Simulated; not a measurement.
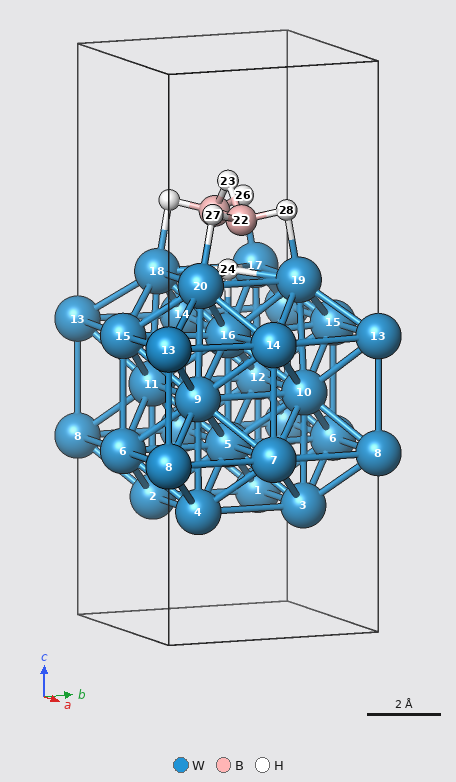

**Figure 1.** The input geometry (ball-and-stick view of the cell of the calculation, with the vacuum cut short, seen slightly off an axis; atoms are numbered from 1 in the order of the input). An atom can appear more than once, as a periodic image.

**Single-point calculation, with input and output: W$_{10}$BH$_{3}$ (part 1 of 2)**

- system: W$_{10}$BH$_{3}$ (slab, 28 atoms in the cell)
- method: DFT PBE+D3(BJ), scalar-relativistic, plane waves, PAW, no spin polarisation

The structure derives from an entry of the Crystallography Open Database. It belongs to a series of runs on one base structure; here: the whole at its places in the relaxed adsorbed structure. Figures and captions count atoms from 1; the log counts them from 0 in places.

### Output
```
Engine: dft, aarch64-unknown-linux-gnu
Pseudopotentials: kind: paw
Pseudopotential: W, paw, valence charge 14, recommended cutoff 420 eV (normal), W.paw
Pseudopotential: B, paw, valence charge 3, recommended cutoff 420 eV (normal), B.paw
Pseudopotential: H, paw, valence charge 1, recommended cutoff 420 eV (normal), H.paw
Functional definition: PBE
  parameter kappa = 0.804
  parameter beta = 0.06672455060314922
  exchange = pbe_x(kappa = kappa, mu = beta*pi^2/3)
  correlation = pbe_c(beta = beta)
Crystal: 28 atoms, lattice volume = 1049.221 Å³
Basis set: ecut = 420 eV, 20523 PW (Γ), exchange–correlation on 90×90×360 points (8 copies of the dense FFT grid, shifted against one another)
Bands: 176, of which v1, the nominal top of the filled ones, is band 146 counted from 1 (145 counted from 0)
Symmetry: 2 space group operations
Space group: P2 (ITA 3), of the structure as read, at distance tolerance 1.0e-4 Å
k-points: 5 of 9
Non-local potential: W, projectors of the file, l = 0: 3, l = 1: 2, l = 2: 2, l = 3: 1
Non-local potential: B, projectors of the file, l = 0: 2, l = 1: 2, l = 2: 1
Non-local potential: H, projectors of the file, l = 0: 2, l = 1: 1
PAW form: soft (Blöchl's): semilocal exchange-correlation on the pseudo side does not see the compensation charge
PAW one-centre angular grid: W, 590 points (default); XC on 64 Gauss nodes
PAW one-centre angular grid: B, 110 points (default); XC on 64 Gauss nodes
PAW one-centre angular grid: H, 110 points (default); XC on 64 Gauss nodes
Initial density: superposition of atomic densities (neutral atoms: chi_scale 0, normalization atom), corrected by the library's trained network
Initial wavefunctions: pseudopotential atomic-orbital guess
Functional: x = pbe(κ = 0.804, μ = 0.2195149727645171), c = pbe(β = 0.06672455060314922)
SCF iter   1: F=—  HF=-208096.282419 eV  |F-HF|=—  |Δ(HF+E_count)|=         —  Δρ=6.81e-3  dr2=2.60e0  ethr=1.77e-3  p=-0.001 e·Å  D=-2.29e-4 V/Å  ΔV_dip=0.01 eV  dr2_dipole=2.61e-1  V_vac-E_F(+/−)=4.31/4.30 eV  ⟨swp⟩=9.6  Hψ=4614  notcnv=0
efield: sawtooth ramp at fractional position 0.9546 (placed from the atoms, in the widest stretch of the axis that holds none; the zero of the levels goes with the place), width 0.0400; the density the first Hamiltonian is built on has a dipole p = -0.001 e·Å; the dipole correction subtracts the counter field D = -2.29e-4 V/Å, which shifts the + side's vacuum level by +0.01 eV against the − side's; the planar-averaged density in the ramp window peaks in size at 1.0e-5 e/Å³
preconditioner: auto → LDOS  [metal: Δε(μ)=0.059 eV  Ē_g=4.870 eV  σ=0.100 eV  W_gap=0.31  n_scr=174 (ndim 8)  ℏωp=13.2 eV  f_vac=0.583  D(μ)=20.36/eV (n_scr^D=110)  β→1.0]
SCF iter   2: F=—  HF=-208096.213583 eV  |F-HF|=—  |Δ(HF+E_count)|=   6.88e-2  Δρ=5.76e-3  dr2=1.10e0  ethr=8.90e-4  p=0.107 e·Å  D=1.84e-2 V/Å  ΔV_dip=-0.48 eV  dr2_dipole=6.68e-2  V_vac-E_F(+/−)=3.74/4.22 eV  ⟨swp⟩=3.0  Hψ=1432  notcnv=0  defer=82
SCF iter   3: F=—  HF=-208096.110513 eV  |F-HF|=—  |Δ(HF+E_count)|=   1.03e-1  Δρ=2.20e-3  dr2=1.88e-1  ethr=3.77e-4  p=0.052 e·Å  D=8.96e-3 V/Å  ΔV_dip=-0.24 eV  dr2_dipole=6.57e-3  V_vac-E_F(+/−)=3.99/4.23 eV  ⟨swp⟩=2.6  Hψ=1182  notcnv=0  defer=82
SCF iter   4: F=—  HF=-208096.095953 eV  |F-HF|=—  |Δ(HF+E_count)|=   1.46e-2  Δρ=5.03e-4  dr2=1.09e-2  ethr=6.42e-5  p=0.051 e·Å  D=8.74e-3 V/Å  ΔV_dip=-0.23 eV  dr2_dipole=6.07e-4  V_vac-E_F(+/−)=3.99/4.22 eV  ⟨swp⟩=2.2  Hψ=1148  notcnv=0  defer=71
SCF iter   5: F=—  HF=-208096.095664 eV  |F-HF|=—  |Δ(HF+E_count)|=   2.89e-4  Δρ=1.85e-4  dr2=5.63e-4  ethr=3.73e-6  p=0.053 e·Å  D=9.06e-3 V/Å  ΔV_dip=-0.24 eV  dr2_dipole=1.99e-5  V_vac-E_F(+/−)=3.97/4.21 eV  ⟨swp⟩=2.2  Hψ=1235  notcnv=0  defer=71
SCF iter   6: F=—  HF=-208096.095836 eV  |F-HF|=—  |Δ(HF+E_count)|=   1.71e-4  Δρ=9.45e-5  dr2=2.24e-4  ethr=1.93e-7  p=0.052 e·Å  D=9.00e-3 V/Å  ΔV_dip=-0.24 eV  dr2_dipole=1.90e-5  V_vac-E_F(+/−)=3.97/4.21 eV  ⟨swp⟩=2.8  Hψ=1367  notcnv=0  defer=71
SCF iter   7: F=—  HF=-208096.095860 eV  |F-HF|=—  |Δ(HF+E_count)|=   2.47e-5  Δρ=4.03e-5  dr2=3.92e-5  ethr=7.68e-8  p=0.052 e·Å  D=8.94e-3 V/Å  ΔV_dip=-0.23 eV  dr2_dipole=2.62e-6  V_vac-E_F(+/−)=3.97/4.20 eV  ⟨swp⟩=2.0  Hψ=1073  notcnv=0  defer=71
SCF iter   8: F=—  HF=-208096.095417 eV  |F-HF|=—  |Δ(HF+E_count)|=   4.43e-4  Δρ=1.77e-5  dr2=1.10e-5  ethr=1.34e-8  p=0.052 e·Å  D=8.91e-3 V/Å  ΔV_dip=-0.23 eV  dr2_dipole=5.43e-7  V_vac-E_F(+/−)=3.97/4.20 eV  ⟨swp⟩=2.0  Hψ=1148  notcnv=0  defer=72
SCF iter   9: F=—  HF=-208096.095418 eV  |F-HF|=—  |Δ(HF+E_count)|=   9.11e-7  Δρ=5.03e-6  dr2=7.09e-7  ethr=3.76e-9  p=0.052 e·Å  D=8.92e-3 V/Å  ΔV_dip=-0.23 eV  dr2_dipole=6.36e-8  V_vac-E_F(+/−)=3.97/4.20 eV  ⟨swp⟩=2.0  Hψ=1110  notcnv=0  defer=72
SCF iter  10: F=—  HF=-208096.095418 eV  |F-HF|=—  |Δ(HF+E_count)|=   2.80e-7  Δρ=2.23e-6  dr2=1.30e-7  ethr=2.43e-10  p=0.052 e·Å  D=8.92e-3 V/Å  ΔV_dip=-0.23 eV  dr2_dipole=2.75e-8  V_vac-E_F(+/−)=3.97/4.20 eV  ⟨swp⟩=3.0  Hψ=1174  notcnv=0  defer=72
SCF iter  11: F=-208096.095419 eV  HF=-208096.095419 eV  |F-HF|=2.68e-8  |Δ(HF+E_count)|=   1.50e-7  Δρ=8.98e-7  dr2=2.02e-8  ethr=3.42e-11  p=0.052 e·Å  D=8.93e-3 V/Å  ΔV_dip=-0.23 eV  dr2_dipole=4.55e-11  V_vac-E_F(+/−)=3.97/4.20 eV  ⟨swp⟩=17.0  Hψ=4161  notcnv=0
SCF 1 converged in 11 iterations: F = -208096.095419 eV  dr2 = 2.02e-8
  greatest PAW one-centre occupation: 1.000 electrons in one spin orbital (limit 2), on the W atom at site 2 (counted from 0), in its partial waves of l = 0
```

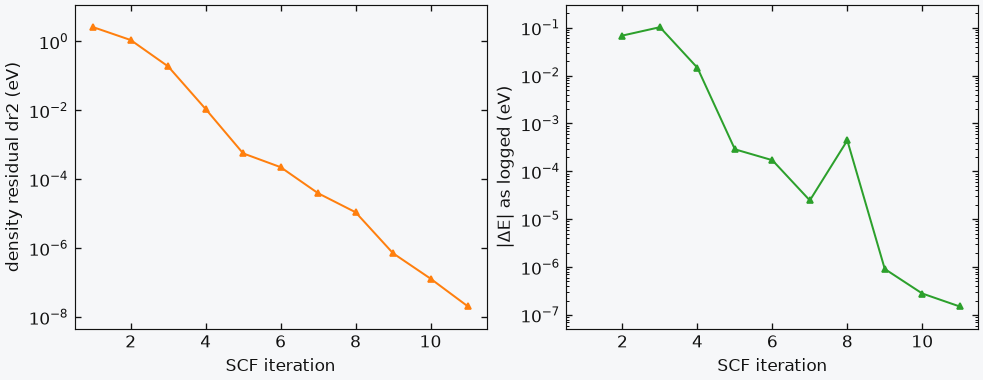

**Figure 2.** Convergence of the self-consistent field: density residual dr2 and size of the energy change against the SCF iteration. The residual falls at every step.

```
SCF converged after 11 iterations
Free energy (F): -208096.095419 eV
Harris-Foulkes:  -208096.095419 eV  (|F-HF|=2.68e-8)
Internal energy: -208095.985503 eV  (E = F + TS)
E sigma→0 (E₀):  -208096.040461 eV
Entropy (-TS):   -0.109916 eV (-3.926 meV/atom)
Fermi energy:    4.327174 eV
Dipole field:    D = 0.008929 V/Å  (p = 0.051774 e·Å, saw-weighted, corrected)
Work function:   Φ+ = 3.9692 eV   Φ− = 4.2039 eV
Levels:          The Fermi level and band energies are counted from a zero that moves with the ramp; work functions are not
--- Per-component energies (eV) ---
  E_band       = -6709.703610
  E_kinetic    = 9144.704104
  E_local      = -406387.370908  (includes V_loc(G=0)·N_el)
  E_nonlocal   = 56.426973
  E_hartree    = 198937.087538
  E_xc         = -5433.734123
  E_vxc        = -4891.013553  (∫ρ·V_xc dr)
  E_paw        = -171411.165984  (= ΣΔE_a)
  E_vpaw       = -2509.552286  (= ΣTr[D̂ρ^β])
  E_aug_tail   = -0.008313  (compensation charges beyond the density's cutoff)
  E_efield     = 0.000231  (sawtooth field / dipole correction)
  E_vefield    = 2.908315  (∫n·V_field dr)
  E_ewald      = 167008.439122
  E_disp       = -10.364144  (pairwise vdW)
  E_smearing   = -0.109916  (= −TS)
  E_closure    = 0.000000  (closes the sum)
  Σ components = -208096.095419   (vs F -208096.095419, Δ=0.00e0)
--- Forces (eV/Å), atoms counted from 1 ---
  atom   1  W      0.06672620    -0.11050379     1.37135693
  atom   2  W      0.06676815     0.11050914     1.37133187
  atom   3  W     -0.06676815    -0.11050914     1.37133187
  atom   4  W     -0.06672620     0.11050379     1.37135693
  atom   5  W      0.00000000     0.00000000    -1.68701218
  atom   6  W      0.00000000     0.00000000    -1.21551135
  atom   7  W      0.00000000     0.00000000    -1.24488843
  atom   8  W      0.00000000     0.00000000    -1.33293110
  atom   9  W     -0.00294435     0.00485821     0.00072762
  atom  10  W     -0.00265766    -0.00483189     0.00099919
  atom  11  W      0.00265766     0.00483189     0.00099919
  atom  12  W      0.00294435    -0.00485821     0.00072762
  atom  13  W      0.00000000     0.00000000    -0.00438718
  atom  14  W      0.00000000     0.00000000    -0.00270278
  atom  15  W      0.00000000     0.00000000    -0.00978407
  atom  16  W      0.00000000     0.00000000     0.00353801
  atom  17  W     -0.00800855     0.00226981     0.00238385
  atom  18  W     -0.00732587    -0.00331519     0.00185531
  atom  19  W      0.00732587     0.00331519     0.00185531
  atom  20  W      0.00800855    -0.00226981     0.00238385
  atom  21  B      0.00261358    -0.00019314    -0.01020083
  atom  22  B     -0.00261358     0.00019314    -0.01020083
  atom  23  H      0.00000000     0.00000000     0.00460582
  atom  24  H      0.00000000     0.00000000     0.00031061
  atom  25  H      0.00227597    -0.00073055     0.00289853
  atom  26  H      0.00342641     0.00104266     0.00305492
  atom  27  H     -0.00342641    -0.00104266     0.00305492
  atom  28  H     -0.00227597     0.00073055     0.00289853
  max |Σ_I F_I| component: 5.21e-5 eV/Å
--- Band table (eV; the first three rows and the last of 5) ---
  k-point 0: bands = ["-69.6929", "-69.6450", "-69.6449", "-69.6354", "-69.6351", "-69.6143", "-69.6143", "-69.6056", "-69.5543", "-69.5206", "-69.5180", "-69.5071", "-69.4889", "-69.4780", "-69.4738", "-69.4531", "-69.3848", "-69.3679", "-69.3514", "-69.3379", "-34.5375", "-34.5254", "-34.4716", "-34.4514", "-34.4429", "-34.4247", "-34.2567", "-34.2485", "-34.1819", "-34.1767", "-34.1663", "-34.1556", "-34.1074", "-34.1067", "-34.1047", "-34.0890", "-34.0225", "-34.0097", "-33.9576", "-33.9425",
      "-33.9253", "-33.9238", "-33.9186", "-33.8848", "-33.8710", "-33.8589", "-33.8534", "-33.8265", "-33.7989", "-33.7941", "-33.7338", "-33.7139", "-33.6997", "-33.6620", "-33.6613", "-33.6609", "-33.6594", "-33.6197", "-33.6174", "-33.5962", "-33.5696", "-33.5664", "-33.5474", "-33.5421", "-33.5306", "-33.5125", "-33.5095", "-33.4150", "-33.4091", "-33.4060", "-33.3937", "-33.3455", "-33.3400", "-33.3381", "-33.3067", "-33.3019", "-33.2731", "-33.2551", "-33.2541", "-33.2507",
      "-7.9420", "-4.7455", "-4.4350", "-4.0010", "-2.7997", "-2.6073", "-1.8505", "-1.8169", "-1.5097", "-1.4623", "-1.4324", "-1.4209", "-1.0294", "-0.9631", "-0.8740", "-0.8612", "-0.7942", "-0.7004", "-0.1342", "0.0026", "0.0744", "0.1233", "0.1525", "0.2808", "0.4961", "0.6301", "0.8745", "0.8773", "1.1512", "1.1975", "1.2114", "1.3272", "1.3637", "1.4278", "1.4744", "1.7651", "1.7726", "1.8245", "1.9470", "1.9476",
      "1.9871", "2.0918", "2.1011", "2.6202", "2.6326", "2.8494", "2.9691", "3.0787", "3.1025", "3.1774", "3.1930", "3.2475", "3.2480", "3.3552", "3.4588", "3.5958", "3.6259", "3.6585", "3.7367", "3.9012", "3.9885", "4.0321", "4.1586", "4.2953", "4.3085", "4.3730", "4.3858", "4.6279", "4.7173", "5.0429", "5.1318", "5.1390", "5.3175", "5.4771", "5.5087", "5.6532", "5.6840", "5.8420", "5.8960", "5.9472",
      "5.9620", "5.9792", "6.0562", "6.1298", "6.1853", "6.2021", "6.4028", "6.5075", "6.5426", "6.5553", "6.9107", "6.9587", "7.0120", "7.0873", "7.3637", "7.5172"]
```

Timing: the PBE+D3(BJ) single point behind this (28 atoms in its input) took 40 s of wall time on 4 threads of Arm Neoverse V1, with a peak memory of 3.3 GiB. Command: `dft run input.yaml --threads 4 --pin off --max-ram 10240MiB --backend cpu --events-out ev --progress --plain --runs-dir out`. The host was shared, so the time is rough. The program was a development build.
